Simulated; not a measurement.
Cell and atoms:

```
Ge
1.0
     5.87559    0.00000    0.00000
     0.00000    5.87559    0.00000
     0.00000    0.00000    6.90965
Ge
12
Direct
  0.08855 0.08855 0.00000
  0.41145 0.58855 0.75000
  0.91145 0.91145 0.50000
  0.58855 0.41145 0.25000
  0.17188 0.37017 0.25591
  0.12983 0.67188 0.00591
  0.82812 0.62983 0.75591
  0.87017 0.32812 0.50591
  0.67188 0.12983 0.99409
  0.62983 0.82812 0.24409
  0.32812 0.87017 0.49409
  0.37017 0.17188 0.74409
```

**Give a crystallographic description of this input.**

The element is germanium. The structure has P4_32_12 (No. 96) symmetry and a primitive tetragonal lattice. The cell holds twelve atoms. Ge is coordinated by four Ge at 2.46 to 2.49 Å. The bonds build a three-dimensional framework.

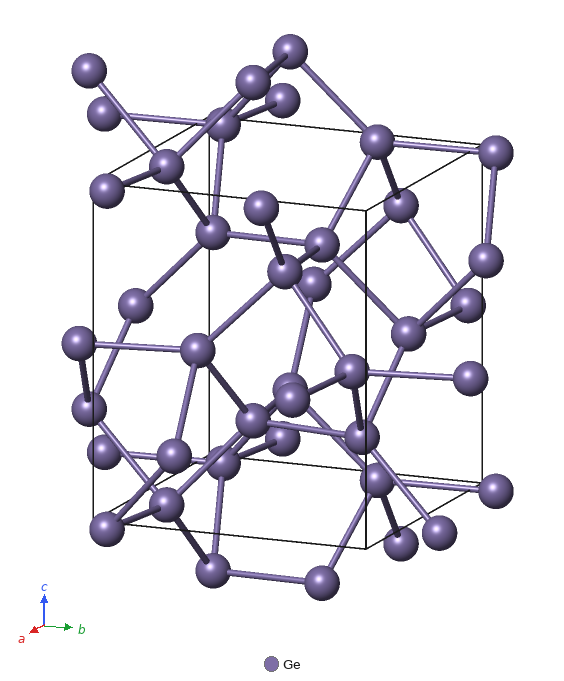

An orthographic ball-and-stick view of the structure, slightly off an axis. The conventional unit cell is outlined; an atom on or near a face, edge or corner is repeated at each equivalent position. Outside the box, the atoms bonded to those within are drawn. Colours: germanium purple.

Origin of the cell: a structure as deposited in the Crystallography Open Database. Earlier steps of the study may have refined or changed the cell and positions. It was run through an electronic-structure code as a DFT input.

Time and hardware: the LDA phonon run behind this took 10 min of wall time on 4 threads of Intel Xeon 6975P-C (Granite Rapids), with a peak memory of 8.8 GiB. Command: `dft run input.yaml --threads 4 --pin off --max-ram 12288MiB --backend cpu --events-out ev --progress --plain --runs-dir out`. The host was shared, and the program was a development build.
